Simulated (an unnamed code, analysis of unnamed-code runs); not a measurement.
**monolayer CdCl2 with V_Cl**

We look for the structure, spin, formation energy and gap states of neutral V_Cl in monolayer CdCl2. Model: a cell of 27 host atoms with 1 Cl taken out.

Main program and level: unnamed code; plane-wave PAW DFT, PBE; supercells relaxed in a periodic cell with vacuum, the primitive cell and the final single points with the Coulomb interaction cut along the normal.

The database entry behind the starting cell has ideal inner coordinates that were not refined, so it need not match the best structure at ambient conditions.

## (1) Set-up

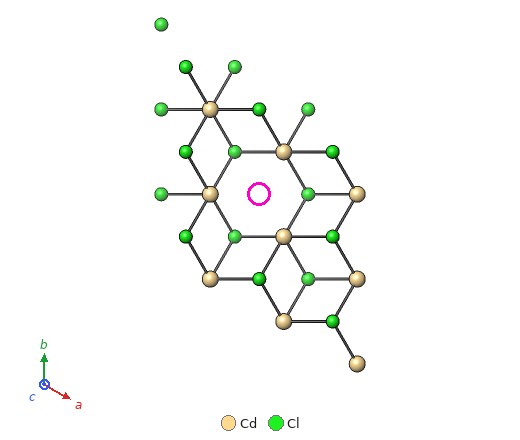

Start, viewed from above; cadmium orange, chlorine green. A ring marks the centre wherever it is empty. Bonds to atoms that aren't drawn are left out.

The cell holds 26 atoms: 9 Cd and 17 Cl. Its edges and angles: a = 11.719 Å, b = 11.719 Å, c = 33.000 Å, α = 90.0°, β = 90.0°, γ = 120.0°. It derives from CdCl2 (CdCl2 monolayer (from R-3m)), repeated 3×3×1. Vacuum lies along c. Nearest the centre at fractional (0.444, 0.556, 0.543): Cd15 at 2.67 Å, Cd4 at 2.67 Å, Cd13 at 2.67 Å, Cl8 at 3.65 Å, Cl16 at 3.65 Å, Cl5 at 3.65 Å, Cl17 at 3.91 Å, Cl6 at 3.91 Å.

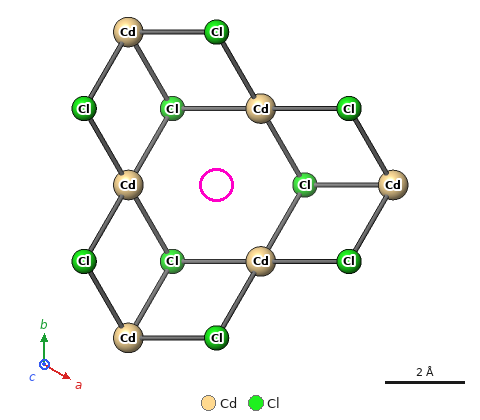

The atoms within 5 Å of the centre. A ring marks the centre wherever it is empty.

As a file:

```xyz
26
Lattice="11.7192 0.0000 0.0000 -5.8596 10.1491 0.0000 0.0000 0.0000 33.0000" Properties=species:S:1:pos:R:3
Cd    1.9532    1.1277   16.5000
Cl    3.9064    0.0000   15.0646
Cl    0.0000    2.2554   17.9354
Cd    0.0000    4.5107   16.5000
Cl    1.9532    3.3830   15.0646
Cl   -1.9532    5.6384   17.9354
Cd   -1.9532    7.8938   16.5000
Cl    0.0000    6.7661   15.0646
Cl   -3.9064    9.0215   17.9354
Cd    5.8596    1.1277   16.5000
Cl    7.8128    0.0000   15.0646
Cl    3.9064    2.2554   17.9354
Cd    3.9064    4.5107   16.5000
Cl    5.8596    3.3830   15.0646
Cd    1.9532    7.8938   16.5000
Cl    3.9064    6.7661   15.0646
Cl    0.0000    9.0215   17.9354
Cd    9.7660    1.1277   16.5000
Cl   11.7192    0.0000   15.0646
Cl    7.8128    2.2554   17.9354
Cd    7.8128    4.5107   16.5000
Cl    9.7660    3.3830   15.0646
Cl    5.8596    5.6384   17.9354
Cd    5.8596    7.8938   16.5000
Cl    7.8128    6.7661   15.0646
Cl    3.9064    9.0215   17.9354
```

The cell's shortest repeat is 11.7 Å.

## (2) The perfect sheet

One layer is cut from the bulk crystal and relaxed, atoms and in-plane cell, with the Coulomb interaction cut along the normal so that the layer doesn't feel its images.

The input, cell/input.yaml:

```yaml
crystal:
  lattice:
    - [3.85, 0.0, 0.0]
    - [-1.925, 3.334198, 0.0]
    - [0.0, 0.0, 26.91]
  atoms:
    - { symbol: Cd, position: [0.6666667, 0.3333333, 0.5] }
    - { symbol: Cl, position: [1.0, 0.0, 0.4459309] }
    - { symbol: Cl, position: [0.3333333, 0.6666667, 0.5540691] }
  periodic: [true, true, false]
basis:
  ecutwfc: 420
  xc_grid: 2
hamiltonian:
  xc: pbe
kpoints:
  mp_grid: { grid: [10, 10, 1] }
scf:
  occupations: { method: fermi_dirac, width: 0.02 }
  max_iter: 80
relax:
  f_tol: 0.005
  max_steps: 60
  cell: {}
output:
  forces: true
checkpoint:
  write: "../cell.run"
  compress: false
  write_wavefunctions: false
  write_every: 100000
```

Run with:

```sh
$ dft run input.yaml --threads 4 --pin off --max-ram 15073MiB --backend cpu --events-out ev --progress --plain --runs-dir out
```

Numbers of over 12 decimals in the logs are rounded to 6 here.

Log:

```text
[... repeated set-up lines and file paths are left out, and long positions are rounded to six places ...]
Warning: crystal.periodic: the lattice vector that does not repeat stood 0.000° off the slab's normal, 26.910 Å along it as the deck builds it. [...]
crystal.periodic: the lattice vector that does not repeat stood 0.000° off the slab's normal, 26.910 Å along it as the deck builds it. [...]
Engine: dft, aarch64-unknown-linux-gnu
Pseudopotentials: kind: paw
Pseudopotential: Cd, paw, valence charge 20, recommended cutoff 420 eV (normal), Cd.paw
Pseudopotential: Cl, paw, valence charge 7, recommended cutoff 420 eV (normal), Cl.paw
Functional definition: PBE
  parameter kappa = 0.804
  parameter beta = 0.066725
  exchange = pbe_x(kappa = kappa, mu = beta*pi^2/3)
  correlation = pbe_c(beta = beta)
Crystal: 3 atoms, lattice volume = 380.222 Å³
Basis set: ecut = 420 eV, 7419 PW (Γ), exchange–correlation on 54×54×400 points (8 copies of the dense FFT grid, shifted against one another)
Bands: 21, of which v1, the nominal top of the filled ones, is band 17 counted from 1 (16 counted from 0)
Symmetry: 12 space group operations
Space group: P-3m1 (ITA 164), of the structure as read, at distance tolerance 7.2e-5 Å
k-points: 14 of 100
Non-local potential: Cd, projectors of the file, l = 0: 3, l = 1: 2, l = 2: 2, l = 3: 1
Non-local potential: Cl, projectors of the file, l = 0: 2, l = 1: 2, l = 2: 2
PAW form: soft (Blöchl's): semilocal exchange-correlation on the pseudo side does not see the compensation charge
PAW one-centre angular grid: Cd, 590 points (default); XC on 64 Gauss nodes
PAW one-centre angular grid: Cl, 110 points (default); XC on 64 Gauss nodes
Initial density: superposition of atomic densities (neutral atoms: chi_scale 0, normalization atom), corrected by the library's trained network
Initial wavefunctions: pseudopotential atomic-orbital guess
Functional: x = pbe(κ = 0.804, μ = 0.219515), c = pbe(β = 0.066725)
SCF iter   1: F=—  HF=-10416.754445 eV  |F-HF|=—  |Δ(HF+E_count)|=         —  Δρ=3.02e-4  dr2=2.37e-4  ethr=1.77e-3  ⟨swp⟩=16.1  Hψ=2468  notcnv=0
preconditioner: auto → none  [insulator: Δε(μ)=3.956 eV  Ē_g=12.452 eV  σ=0.020 eV  W_gap=1.00  n_scr=16 (ndim 8)  ℏωp=9.7 eV  f_vac=0.788  D(μ)=0.00/eV (n_scr^D=0)  ε∞_Penn≈1.6]
SCF iter   2: F=—  HF=-10416.756107 eV  |F-HF|=—  |Δ(HF+E_count)|=   1.66e-3  Δρ=2.01e-4  dr2=1.05e-4  ethr=6.98e-7  ⟨swp⟩=4.9  Hψ=1272  notcnv=0
SCF iter   3: F=—  HF=-10416.756207 eV  |F-HF|=—  |Δ(HF+E_count)|=   1.00e-4  Δρ=7.82e-5  dr2=2.86e-5  ethr=3.08e-7  ⟨swp⟩=3.4  Hψ=687  notcnv=0
SCF iter   4: F=—  HF=-10416.756201 eV  |F-HF|=—  |Δ(HF+E_count)|=   5.63e-6  Δρ=3.01e-5  dr2=4.12e-6  ethr=8.40e-8  ⟨swp⟩=3.6  Hψ=620  notcnv=0
SCF iter   5: F=—  HF=-10416.756211 eV  |F-HF|=—  |Δ(HF+E_count)|=   9.81e-6  Δρ=7.44e-6  dr2=5.08e-7  ethr=1.21e-8  ⟨swp⟩=3.4  Hψ=639  notcnv=0
SCF iter   6: F=-10416.756212 eV  HF=-10416.756212 eV  |F-HF|=5.73e-8  |Δ(HF+E_count)|=   6.26e-7  Δρ=3.35e-6  dr2=9.52e-8  ethr=2.94e-10  ⟨swp⟩=4.8  Hψ=1498  notcnv=0
SCF 1 converged in 6 iterations: F = -10416.756212 eV  dr2 = 9.52e-8
[...]
relax step   1: F+E_penalty+E_count = -10416.75621165 eV  Δ(F+E_penalty+E_count) = +0.000e0 eV  max|allowed force component| = 5.502e-2 eV/Å  Δτ_max = 0.0000 Å  P = +0.703 N/m  Ω = 380.222 Å³  fix = [c, alpha, beta]  reactions: c +0.000 N/m  (6 SCF iters, dr2 threshold 1.00e-7 eV, accepted)
[...]
relax step   2: F+E_penalty+E_count = -10416.76107348 eV  Δ(F+E_penalty+E_count) = -4.862e-3 eV  max|allowed force component| = 2.821e-2 eV/Å  Δτ_max = 0.0013 Å  P = +0.225 N/m  Ω = 385.366 Å³  energy of the carried Pulay correction = -1.670e-4 eV  fix = [c, alpha, beta]  reactions: c +0.000 N/m  (5 SCF iters, dr2 threshold 3.00e-7 eV, accepted)
[...]
relax step   5: F+E_penalty+E_count = -10416.76317208 eV  Δ(F+E_penalty+E_count) = -3.534e-4 eV  max|allowed force component| = 6.107e-4 eV/Å  Δτ_max = 0.0000 Å  P = -0.010 N/m  Ω = 391.445 Å³  fix = [c, alpha, beta]  reactions: c -0.000 N/m  stress off target by 1.01e-2 N/m on what of the cell is left free  SCF on the basis re-selected at this cell (its energy is not comparable with the rows above)  (6 SCF iters)
basis re-selected at this cell: Δ(F+E_penalty+E_count) = -3.534e-4 eV, ΔP = -0.002 N/m vs the last step (what re-selecting the basis moved, of the pressure what is left beyond the Pulay correction that the steps carried, after the strain that the cell walked [...]
SCF converged after 6 iterations
Free energy (F): -10416.763172 eV
Harris-Foulkes:  -10416.763172 eV  (|F-HF|=6.85e-9)
Internal energy: -10416.763172 eV  (E = F + TS)
E sigma→0 (E₀):  -10416.763172 eV
Fermi energy:    -6.072374 eV
--- Per-component energies (eV) ---
  E_band       = -966.616792
  E_kinetic    = 825.479337
  E_local      = -53256.560831  (includes V_loc(G=0)·N_el)
  E_nonlocal   = 92.459665
  E_hartree    = 26186.259883
  E_xc         = -389.508375
  E_vxc        = -463.668923  (∫ρ·V_xc dr)
  E_paw        = -5403.686846  (= ΣΔE_a)
  E_vpaw       = -536.845789  (= ΣTr[D̂ρ^β])
  E_aug_tail   = 0.000192  (compensation charges beyond the density's cutoff)
  E_ewald      = 21528.793803
  E_smearing   = -0.000000  (= −TS)
  E_closure    = 0.000000  (closes the sum)
  Σ components = -10416.763172   (vs F -10416.763172, Δ=0.00e0)
--- Forces (eV/Å), atoms counted from 1 ---
  atom   1  Cd     0.00000000    -0.00000000     0.00000000
  atom   2  Cl     0.00000000     0.00000000    -0.00061074
  atom   3  Cl     0.00000000    -0.00000000     0.00061074
  max |Σ_I F_I| component: 2.78e-17 eV/Å
--- 2D stress c σ (N/m, compression-positive) ---
       -0.010067      -0.000000      -0.000000
        0.000000      -0.010067      -0.000000
       -0.000000      -0.000000      -0.000000
  P = ½ c Tr σ = -0.0101 N/m
--- Relaxed structure (4 steps of the walk, 4 accepted, 1 SCFs on fresh bases) ---
  F+E_penalty+E_count = -10416.76317208 eV   max|allowed force component| = 6.107e-4 eV/Å   (the final SCF, on the basis selected at the relaxed cell)
  cell:  # Å, volume = 391.4448 Å³
    - [3.906407, 0, 0]
    - [-1.953203, 3.383047, 0]
    - [0, 0, 29.619997924]
  atoms:
    - { symbol: Cd, position: [0.666667, 0.333333, 0.454254] }
    - { symbol: Cl, position: [1.000000, 0, 0.405792] }
    - { symbol: Cl, position: [0.333333, 0.666667, 0.502716] }
```

It took 9.4 s on 4 threads of Arm Neoverse V2, shared host; peak memory 0.64 GiB; 33 s of CPU time.

The in-plane vectors went from 3.850 and 3.850 Å, as in the bulk, to 3.906 and 3.906 Å; the layer is 2.87 Å thick between its outer atoms.

## (3) Does the sheet stay flat and symmetric?

The defect-free supercell is relaxed from atoms displaced by 0.08 Å at random. A buckling or a charge-density wave of the sheet itself would otherwise be counted to the defect.

The input, pristine.relax/input.yaml:

```yaml
crystal:
  lattice:
    - [11.7192202679, 0.0, 0.0]
    - [-5.859610134, 10.1491424646, 0.0]
    - [0.0, 0.0, 15.0]
  atoms:
    - { symbol: Cd, position: [0.2222222222, 0.1111111111, 0.5] }
    - { symbol: Cl, position: [0.3333333333, 0.0, 0.4043039992] }
    - { symbol: Cl, position: [0.1111111111, 0.2222222222, 0.5956960008] }
    - { symbol: Cd, position: [0.2222222222, 0.4444444444, 0.5] }
[... 17 atom lines left out ...]
    - { symbol: Cd, position: [0.8888888889, 0.4444444444, 0.5] }
    - { symbol: Cl, position: [1.0, 0.3333333333, 0.4043039992] }
    - { symbol: Cl, position: [0.7777777778, 0.5555555556, 0.5956960008] }
    - { symbol: Cd, position: [0.8888888889, 0.7777777778, 0.5] }
    - { symbol: Cl, position: [1.0, 0.6666666667, 0.4043039992] }
    - { symbol: Cl, position: [0.7777777778, 0.8888888889, 0.5956960008] }
basis:
  ecutwfc: 420
  xc_grid: 2
hamiltonian:
  xc: pbe
kpoints:
  mp_grid: { grid: [1, 1, 1] }
scf:
  occupations: { method: fermi_dirac, width: 0.01 }
  max_iter: 80
output:
  forces: true
relax:
  f_tol: 0.015
  max_steps: 100
  random_displacement: { amplitude: 0.08, seed: 5891 }
```

Log:

```text
[...]
Crystal: 27 atoms, lattice volume = 1784.101 Å³
Basis set: ecut = 420 eV, 34857 PW (Γ), exchange–correlation on 160×160×216 points (8 copies of the dense FFT grid, shifted against one another)
Bands: 184, of which v1, the nominal top of the filled ones, is band 153 counted from 1 (152 counted from 0)
Symmetry: 1 space group operations
k-points: 1
[...]
SCF iter   1: F=—  HF=-93750.106017 eV  |F-HF|=—  |Δ(HF+E_count)|=         —  Δρ=3.71e-4  dr2=3.44e-3  ethr=1.77e-3  ⟨swp⟩=8.0  Hψ=786  notcnv=0  defer=15
[...]
SCF iter   6: F=-93750.114393 eV  HF=-93750.114393 eV  |F-HF|=1.23e-7  |Δ(HF+E_count)|=   4.57e-7  Δρ=1.83e-6  dr2=5.66e-8  ethr=2.45e-10  ⟨swp⟩=2.0  Hψ=616  notcnv=0
SCF 1 converged in 6 iterations: F = -93750.114393 eV  dr2 = 5.66e-8
[...]
- { symbol: Cd, position: [0.222577, 0.444023, 0.500709] }
    - { symbol: Cl, position: [0.333029, 0.332852, 0.404301] }
    - { symbol: Cl, position: [0.110603, 0.554162, 0.596013] }
    - { symbol: Cd, position: [0.222113, 0.776999, 0.500782] }
    - { symbol: Cl, position: [0.333371, 0.666406, 0.404959] }
    - { symbol: Cl, position: [0.111298, 0.888156, 0.596257] }
    - { symbol: Cd, position: [0.555004, 0.109959, 0.499166] }
    - { symbol: Cl, position: [0.666643, -0.001308, 0.404499] }
    - { symbol: Cl, position: [0.445074, 0.222119, 0.595420] }
    - { symbol: Cd, position: [0.555643, 0.443804, 0.499119] }
[...]
- { symbol: Cd, position: [0.555598, 0.777057, 0.500642] }
[...]
- { symbol: Cd, position: [0.888815, 0.109675, 0.500619] }
[...]
- { symbol: Cd, position: [0.888747, 0.442569, 0.499505] }
    - { symbol: Cl, position: [1.000283, 0.331541, 0.404586] }
    - { symbol: Cl, position: [0.777495, 0.553774, 0.595430] }
    - { symbol: Cd, position: [0.888613, 0.776379, 0.500904] }
    - { symbol: Cl, position: [1.000055, 0.665563, 0.404997] }
    - { symbol: Cl, position: [0.777438, 0.887618, 0.596512] }
[key lines of the parts left out:]
SCF converged after 2 iterations
Free energy (F): -93750.528015 eV
Fermi energy:    -1.643984 eV
```

The job ended after 19 s (4 threads; peak memory 1.4 GiB; 71 s of CPU time).

At the zone centre alone the symmetric supercell lies within 13 meV an atom of the primitive cell's dense mesh.

It returns to the energy of the symmetric cell, so the symmetric sheet is kept as the host.

## (4) Band edges against the vacuum level

With the interaction cut along the normal, the potential far from the sheet is the zero of energy, so band edges and defect states of different cells share one scale, as long as a cell has no dipole along the normal.

The input, host/input.yaml:

```yaml
crystal:
  lattice:
    - [3.906406756, 0.0, 0.0]
    - [-1.953203378, 3.3830474882, 0.0]
    - [0.0, 0.0, 33.0]
  atoms:
    - { symbol: Cd, position: [0.6666666667, 0.3333333333, 0.5] }
    - { symbol: Cl, position: [1.0, 0.0, 0.4565018178] }
    - { symbol: Cl, position: [0.3333333333, 0.6666666667, 0.5434981822] }
  periodic: [true, true, false]
basis:
  ecutwfc: 420
  xc_grid: 2
hamiltonian:
  xc: pbe
kpoints:
  mp_grid: { grid: [3, 3, 1] }
  band_path: { path: [VBM, CBM], npoints: 1 }
scf:
  occupations: { method: fixed }
  max_iter: 80
output:
  forces: true
  eigenvalues: true
  write_potential: true
  volumetric_format: npy
```

Log:

```text
[...]
Crystal: 3 atoms, lattice volume = 436.113 Å³
Basis set: ecut = 420 eV, 8631 PW (Γ), exchange–correlation on 54×54×450 points (8 copies of the dense FFT grid, shifted against one another)
Bands: 21, of which v1, the nominal top of the filled ones, is band 17 counted from 1 (16 counted from 0)
Symmetry: 12 space group operations
[...]
k-points: 3 of 9
[...]
SCF iter   1: F=—  HF=-10416.723465 eV  |F-HF|=—  |Δ(HF+E_count)|=         —  Δρ=2.84e-4  dr2=4.20e-4  ethr=1.77e-3  ⟨swp⟩=7.3  Hψ=315  notcnv=0  defer=6
[...]
SCF iter   7: F=-10416.725437 eV  HF=-10416.725437 eV  |F-HF|=4.12e-9  |Δ(HF+E_count)|=   9.09e-8  Δρ=1.20e-6  dr2=5.63e-9  ethr=2.94e-10  ⟨swp⟩=26.0  Hψ=744  notcnv=0
SCF 1 converged in 7 iterations: F = -10416.725437 eV  dr2 = 5.63e-9
[...]
NSCF: frozen V_eff on 7 k-points
[...]
SCF converged after 7 iterations
Free energy (F): -10416.725437 eV
[...]
Internal energy: -10416.725437 eV  (E = F + TS)
E sigma→0 (E₀):  -10416.725437 eV
Fermi energy:    -8.027997 eV
[...]
--- Forces (eV/Å), atoms counted from 1 ---
  atom   1  Cd    -0.00000000     0.00000000     0.00000000
  atom   2  Cl    -0.00000000     0.00000000     0.00037246
  atom   3  Cl     0.00000000    -0.00000000    -0.00037246
  max |Σ_I F_I| component: 3.70e-17 eV/Å
--- Band table (eV) ---
[...]
[... further k-points left out ...]
  ° read free of the cell's end (the report's vacuum.weakly_bound_levels)
```

Run time: 2.8 s. Hardware: 4 threads; peak memory 0.52 GiB.

Reading the cycles: dr2 is the Hartree energy of the density residual (eV), the measure of convergence; HF is the Harris–Foulkes estimate of the energy, which meets the free energy F at convergence.

The band edges were searched for over the zone, on the density of this mesh. The valence top lies 8.03 eV and the conduction bottom 4.14 eV below the vacuum level: a gap of 3.89 eV.

[end of part 1 of 3]

[Logs are printed without paths, hosts, clocks, repeated set-up lines and the standing remarks that a program may print on its own settings, such as how far it seeks lower states.]

[Hosts, paths, dates, database ids (printed as entryN), source tags and the programs' standing remarks are cut or masked in the printed files.]

[Maps of the electrostatic potential energy from the unnamed code leave out the sawtooth potential of an applied field or a dipole correction, so their vacuum need not be flat.]
